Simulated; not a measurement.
# Majority and minority states of VCl₂O bilayer

VCl₂O bilayer, a = 3.740 Å and b = 3.503 Å in the plane. A PBEsol+U calculation by the program (a plane-wave cutoff of 420 eV and 8 × 8 × 1 k-points). An effective U acts on V d (3.25 eV). Moments: V 0.8 μB, all in one direction; whether another order lies lower isn't shown here. The curves are smoothed (Gaussian, σ = 0.12 eV).

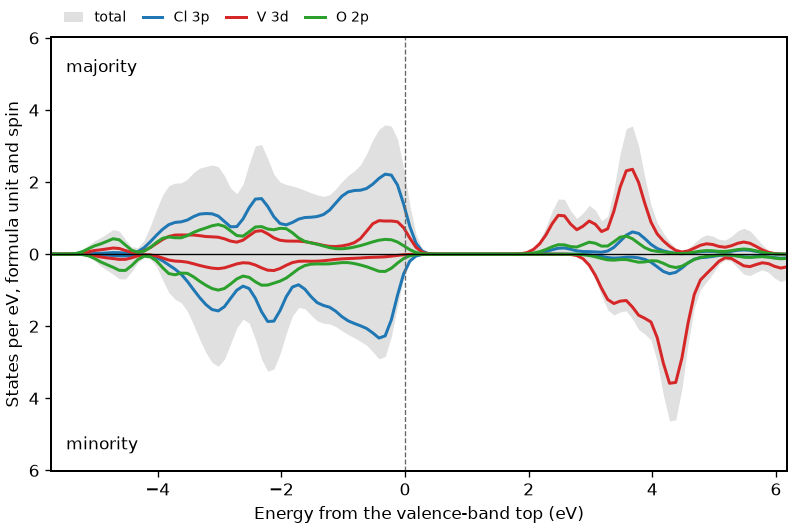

Filled majority states outnumber filled minority ones by 1.00 per formula unit: that is the net spin moment in μB. The gap is 2.2 eV wide, both spins counted.

Measured cost: 2.2 min on 2 threads of Arm Neoverse V2, shared host (SCF, states at listed k-points, fields at the nuclei and DOS, PBEsol+U, spin-polarised, VCl2O, 8 atoms, k-mesh 8×8×1, cutoff 420 eV).
